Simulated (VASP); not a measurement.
# Counting the atoms in a cell of YCo₂Ge₂

YCo₂Ge₂, tetragonal, space group I4/mmm (No. 139), with a = 3.926 Å and c = 10.068 Å. Cell and atoms were relaxed with r²SCAN in VASP.

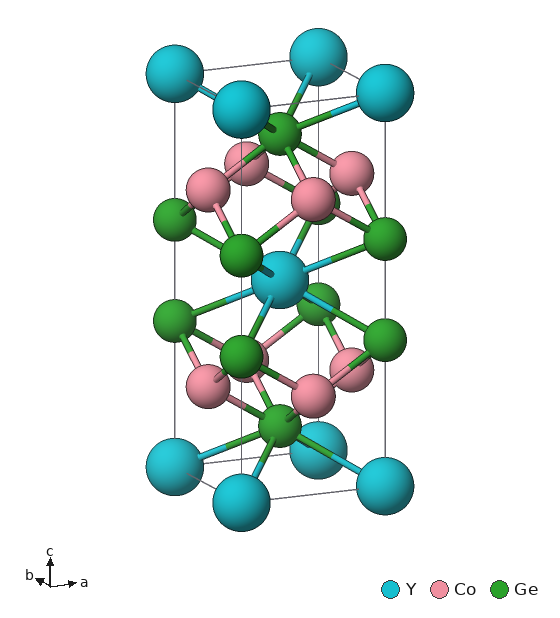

An atom on a face belongs half to this cell, one on an edge a quarter and one at a corner an eighth, since the neighbouring cells share it. That gives:

```
element        place  drawn  share of each  atoms
      Y  at a corner      8            1/8      1
      Y       inside      1              1      1
     Co    on a face      8            1/2      4
     Ge   on an edge      8            1/4      2
     Ge       inside      2              1      2
```

So the cell holds 2 Y, 4 Co and 4 Ge, which is two formula units of YCo₂Ge₂.

Its volume is 155.17 Å³ and the atoms in it weigh 704.06 u, so the density is 704.06 × 1.6605 / 155.17 = 7.53 g/cm³.

Run time: 3 min on 8 MPI ranks of Intel Xeon 6975P-C (Granite Rapids), shared host (VASP, cell relaxation, r2SCAN, spin-polarised, YCo2Ge2, 5 atoms, k-mesh 7×7×7, cutoff 520 eV).
